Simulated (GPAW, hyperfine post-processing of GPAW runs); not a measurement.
# FePO4: isotropic lines and sites in a paramagnetic 31P spectrum

Calculated values: DFT, revPBE+U, plane-wave PAW, GPAW setups, collinear spin, scalar-relativistic (GPAW), contact and point-dipole shifts scaled to 320 K with Θ = 0 K (a pure Curie law); spin-only moments, above the ordering temperature.

```
Fe P O
1.0
     5.25660    0.00000    0.00000
     2.11381    4.87391    0.00000
     0.41855    1.72507    6.07234
Fe P O
2 2 8
Cartesian
  1.8880 2.4335 4.2883
  5.9009 4.1655 1.7840
  6.5412 5.5883 4.6791
  1.2478 1.0106 1.3932
  3.6893 1.8324 3.8889
  1.3800 2.3501 2.2482
  2.7977 5.9000 4.7910
  5.8744 5.3197 6.0431
  1.9145 1.2793 0.0292
  4.9913 0.6990 1.2814
  6.4089 4.2489 3.8242
  4.0997 4.7665 2.1835
```

31P MAS at 11.7 T (201.8 MHz), 30 kHz, 320 K; contact and dipolar shift alone, no orbital or quadrupolar part; lines under 1.5 % of the strongest are left out. NMR lines, with heights relative to the strongest:

```
position (ppm)  intensity
       17617.0        1.7
       17765.7        6.9
       17914.3         24
       18062.9         57
       18211.5         86
       18360.2        100
       18508.8         95
       18657.4         67
       18806.1         59
       18954.7         63
       19103.3         31
       19252.0         12
       19400.6        3.4
```

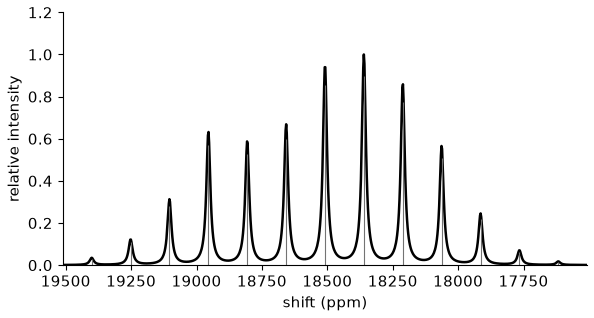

The NMR spectrum, broadened with Lorentzians of width 19 ppm; bars mark the lines.

**Question.** Which lines are isotropic ones rather than spinning sidebands, and which P atoms give them?

Sidebands are spaced by 149 ppm (the spinning rate over the resonance of 201.8 MHz). An isotropic line need not be the tallest: it is the area-weighted centre of its own family of sidebands, and the one that stays put when the rate is changed. Isotropic shifts: 18509 ppm for atom 3 and the 1 atom equivalent to it (5 Fe through links of 124 to 132° (4) and 138° (1)), reduced anisotropy 723 ppm.

Cost of the run (GPAW, SCF, revPBE+U, spin-polarised, FePO4, 12 atoms, k-mesh 4×4×3, cutoff 500 eV): 2.8 min of wall time on 4 MPI ranks of Arm Neoverse V1, shared host.

[Logs are printed without paths, hosts, clocks, repeated set-up lines and the standing remarks that a program may print on its own settings, such as how far it seeks lower states.]

[Hosts, paths, dates, database ids (printed as entryN), source tags and the programs' standing remarks are cut or masked in the printed files.]
